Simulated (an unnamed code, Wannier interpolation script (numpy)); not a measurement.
# CaHg: cost and accuracy of the Hall conductivities, part 2 of 2

Aim: repeat the whole chain for CaHg with tighter settings, and see what each step buys.

unnamed code; PBE, plane waves, spinors with spin–orbit coupling; Wannier interpolation.

So far. Step 8 (SCF on spinors, the unnamed code): The run, held to time reversal, converged; its Fermi energy lies at 10.93 eV on this program's zero. Step 8 (SCF on spinors, the unnamed code): Against the run before, the free energy moves by 7.1 meV an atom.

## Step 9: Overlaps and projections

Level of this step: PBE plane-wave DFT on spinors with spin-orbit coupling, PAW potentials; Wannier functions (unnamed code).

The Wannier step is made anew for this run.

Trial orbitals: Ca 4s, Ca 4p, Ca 3d, Hg 6s, Hg 6p and Hg 5d (36 spinor functions). The windows are counted from the Fermi energy of the run before: outer to 28.0 eV above it, frozen to 4.0 eV.

The input, input.yaml:

```yaml
crystal:
  lattice:
    - [3.75465468, 0.0, 0.0]
    - [0.0, 3.75465468, 0.0]
    - [0.0, 0.0, 3.75465468]
  atoms:
    - { symbol: Ca, position: [0.0, 0.0, 0.0] }
    - { symbol: Hg, position: [0.5, 0.5, 0.5] }
kpoints:
  mp_grid: { grid: [7, 7, 7] }
scf:
  occupations: { method: fermi_dirac, width: 0.05 }
  n_extra_bands: 24
  max_iter: 120
hamiltonian:
  xc: pbe
magnetization:
  noncollinear: true
  spin_orbit: true
checkpoint:
  read: ck
output:
  wannier:
    kmesh: [5, 5, 5]
    projections:
      - { species: Ca, l: s, shell: 4 }
      - { species: Ca, l: p, shell: 4 }
      - { species: Ca, l: d, shell: 3 }
      - { species: Hg, l: s, shell: 6 }
      - { species: Hg, l: p, shell: 6 }
      - { species: Hg, l: d, shell: 5 }
    seedname: w
    disentanglement: { window: [2.63, 38.95], frozen_window: [2.63, 14.93] }
```

The run is started by

```console
$ dft run input.yaml --threads 2 --pin off --max-ram 5120MiB --backend cpu --events-out ev --progress --plain --runs-dir out
```

Numbers of over 12 decimals in the logs are rounded to 6 here.

What it wrote:

```text
[...]
Crystal: 2 atoms, lattice volume = 52.931 Å³
Basis set: ecut = 420 eV, 1021 PW (Γ)
Bands: 54, of which v1, the nominal top of the filled ones, is band 30 counted from 1 (29 counted from 0)
Symmetry: 48 space group operations + 48 with time reversal
[...]
k-points: 20 of 343
Projection manifold: j_resolved (fully-relativistic pseudo-atomic orbitals)
[...]
k-point 0: bands = [... 26 lower, 4.8320, 4.8320, 12.8227, 12.8227, 12.8227, 12.8227, 14.5458, 14.5458, ... 20 higher]
  k-point 1: bands = [... 26 lower, 4.8161, 4.8161, 12.2480, 12.2480, 12.8082, 12.8082, 14.1002, 14.1002, ... 20 higher]
  k-point 2: bands = [... 26 lower, 4.9339, 4.9339, 10.4504, 10.4504, 12.7738, 12.7738, 13.5465, 13.5465, ... 20 higher]
  k-point 19: bands = [... 26 lower, 8.3911, 8.3911, 10.1605, 10.1605, 10.7256, 10.7256, 11.4782, 11.4782, ... 20 higher]
[key lines of the parts left out:]
SCF converged after 3 iterations
Magnetization: |M| = 0.0000 μB,  M = (+0.0000, +0.0000, +0.0000) μB
Free energy (F): -15672.182216 eV
Fermi energy:    10.931304 eV
```

It took 18 s on 2 threads of Arm Neoverse V2, shared host; peak memory 0.79 GiB.

The run warns that some states missed the solver's threshold; the test on the path below shows whether that reached the model.

The run wrote the overlaps, projections and energies for the next step.

## Step 10: Sums over the zone

The script again builds its own model from the overlaps and sums it.

The input, berry.in:

```
seed = w
model = projections
fermi_energy = 10.93131
temperature = 300
threads = 2
electrons = 14
meshes = 20 20 20  45 45 45  65 65 65
reduce_mesh = true
outer_window = 2.63 38.85
frozen_window = 2.63 14.93
subspace_iterations = 15
spread_steps = 150
start = atomic
l_leaves_out = 2 5  # p shells of the metals
broadening = 0.05
bands_file = bands.tsv
path = 0 0 0  0 0.5 0  0.5 0.5 0  0 0 0  0.5 0.5 0.5  0 0.5 0
check_window = 1.5
```

The run is started by

```console
$ python berry.py berry.in
```

What it wrote:

```text
Wannier interpolation of Berry-phase quantities

 bands 84, functions 36, k-points 125 (5 5 5), neighbours 6
 states in the outer window: 62 to 66; frozen: 18 to 22
 subspace: Omega_I = 37.0907 A^2 after 15 iterations; least singular value of the projections 1.00e-01; spread descent 150 steps; share on the trial orbitals 0.9891
 total spread 46.2750 A^2
   n      centre (A)                     spread (A^2)
   1    0.0108   -0.9443   -0.0001     1.6317
   2   -0.0118    0.9442    0.0001     1.6320
   3    0.0005    0.0000    0.9446     1.6316
   4   -0.0001   -0.0001   -0.9446     1.6318
   5   -0.9449   -0.0107    0.0006     1.6316
   6    0.9449    0.0119   -0.0003     1.6316
[...]
sums are averaged over 96 operations of the point group (48 with time reversal)
 Fermi level of the model for 14 electrons at 300 K: 11.0244 eV (+93 meV from the typed one)

 bands on the path within 1.5 eV of the Fermi level: miss against the run's own, r.m.s. 16.9 meV, largest 46 meV (398 levels)
 model ready after 28 s

 anomalous Hall conductivity at the Fermi level (S/cm)
   mesh            T = 0: yz          zx          xy    |  T: yz          zx          xy       seconds   points summed
   20   20   20          0.0         0.0         0.0  |         0.0         0.0         0.0       9.9      8000
   45   45   45          0.0         0.0         0.0  |         0.0         0.0         0.0       5.7      4375
   65   65   65          0.0         0.0         0.0  |         0.0         0.0         0.0      13.1     10500
 mesh 20 20 20: spin Hall z:xy x:yz y:zx      31.1      31.1      31.1; orbital     579.2     579.2     579.2; Nernst   0.000   0.000   0.000
 mesh 45 45 45: spin Hall z:xy x:yz y:zx      33.2      33.2      33.2; orbital     583.0     583.0     583.0; Nernst   0.000   0.000   0.000
 mesh 65 65 65: spin Hall z:xy x:yz y:zx      32.6      32.6      32.6; orbital     582.8     582.8     582.8; Nernst   0.000   0.000   0.000
 largest part removed by the averaging on the shifted mesh 20 20 20 (noise of model and mesh): ahc 2, shc 14, ohc 11

 at the Fermi level, T = 300 K: states below 14.001, density of states 1.319 /eV a cell
[...]
plasma energies xx yy zz (eV):    5.473    5.473    5.473
[...]
spin Hall conductivity ((hbar/e) S/cm); rows current, columns field
   x         0.0        0.0        0.0
             0.0        0.0       32.6
             0.0      -32.6        0.0
   y         0.0        0.0      -32.6
             0.0        0.0        0.0
            32.6        0.0        0.0
   z         0.0       32.6        0.0
           -32.6        0.0        0.0
             0.0        0.0        0.0
 orbital (atom-centred) Hall conductivity ((hbar/e) S/cm); rows current, columns field
   x         0.0        0.0        0.0
             0.0        0.0      582.8
             0.0     -582.8        0.0
   y         0.0        0.0     -582.8
             0.0        0.0        0.0
           582.8        0.0        0.0
   z         0.0      582.8        0.0
          -582.8        0.0        0.0
             0.0        0.0        0.0
[...]
done after 57 s
```

Elapsed: 57 s, on 2 threads; peak memory 0.57 GiB; 88 s of CPU time.

Counting electrons on the dense mesh moves the Fermi energy by +93 meV from the typed one; the mesh and smearing of the self-consistent run and the miss of the model all enter. All sums of the script use the moved value.

The model follows the run's bands within 1.5 eV of the Fermi energy to 17 meV r.m.s. and 46 meV at worst, inside the 50 and 400 meV that were set as limits.

On the meshes from coarse to fine the spin Hall component z:xy at 300 K reads 31, 33 and 33 (hbar/e) S/cm. The last step changes it by about 2 %, so at the Fermi energy the sum has settled for this model.

## Step 11: The runs together

| run | spin Hall conductivity ((hbar/e) S/cm) | miss along the path near the Fermi energy, r.m.s. (eV) | core-minutes |
| --- | --- | --- | --- |
| 420 eV, SCF 6×6×6, Wannier 4×4×4 | 27 | 0.0239 | 2.7 |
| 420 eV, SCF 7×7×7, Wannier 5×5×5 | 33 | 0.0169 | 3.0 |

The runs together, line z:xy. Spin Hall conductivity, z:xy against shift of the Fermi energy, zero at the neutral filling; values in (hbar/e) S/cm:

| shift of the Fermi energy (eV) | 420 eV, SCF 6×6×6, Wannier 4×4×4 | 420 eV, SCF 7×7×7, Wannier 5×5×5 |
| --- | --- | --- |
| -1.4 | 5 | 4.6 |
| -1.2 | 5.10 | 5.00 |
| -1.0 | 34.3 | 32.8 |
| -0.8 | 78.2 | 86.3 |
| -0.6 | 16.4 | 38.9 |
| -0.4 | -40.6 | -9.5 |
| -0.2 | -84.8 | -64.2 |
| 0.0 | 27.4 | 32.6 |
| 0.2 | 77.6 | 74.8 |
| 0.4 | 102 | 92.2 |
| 0.6 | 109 | 92.7 |
| 0.8 | 98.8 | 84.4 |
| 1.0 | 67.4 | 56.6 |
| 1.2 | 9.20 | 3.20 |
| 1.4 | -61.3 | -65.6 |

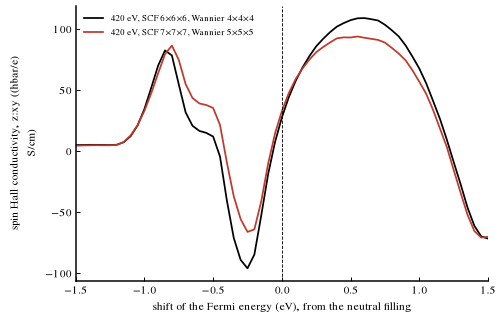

Spin Hall conductivity, z:xy, plotted against shift of the Fermi energy.

## Step 12: Outcome

```json
{
 "spin Hall conductivity z:xy, 420 eV, SCF 6×6×6, Wannier 4×4×4": "27 (hbar/e) S/cm",
 "spin Hall conductivity z:xy, 420 eV, SCF 7×7×7, Wannier 5×5×5": "33 (hbar/e) S/cm"
}
```

Runs whose values don't stand are left out. From the first to the last of the runs compared the spin Hall conductivity goes from 27 to 33 (hbar/e) S/cm, at 1.1 times the cost; the last two still differ by 6, so even the tightest is not shown to be converged. The key l_leaves_out is set in some of the runs alone, so the orbital Hall values in their logs rest on different operators. Some of the Wannier steps also ran the program's own minimisation, which adds to their cost and isn't used in the sums. Only the intrinsic part is computed; wherever there are carriers, scattering adds side-jump and skew parts of either sign. The cell comes from a database of computed structures and need not be a phase that has been made.

[Logs and program files are shortened in this print: banners, set-up blocks, solver, clock and traceback lines can be left out without a mark of their own.]

[Logs are printed without paths, hosts, clocks, repeated set-up lines and the standing remarks that a program may print on its own settings, such as how far it seeks lower states.]

[Hosts, paths, dates, database ids (printed as entryN), source tags and the programs' standing remarks are cut or masked in the printed files.]

[Where a cell is said to come from a database of computed structures, the database is the Materials Project.]

[Lattice constants of own cells that a recipe calls measured were typed without a cited source.]
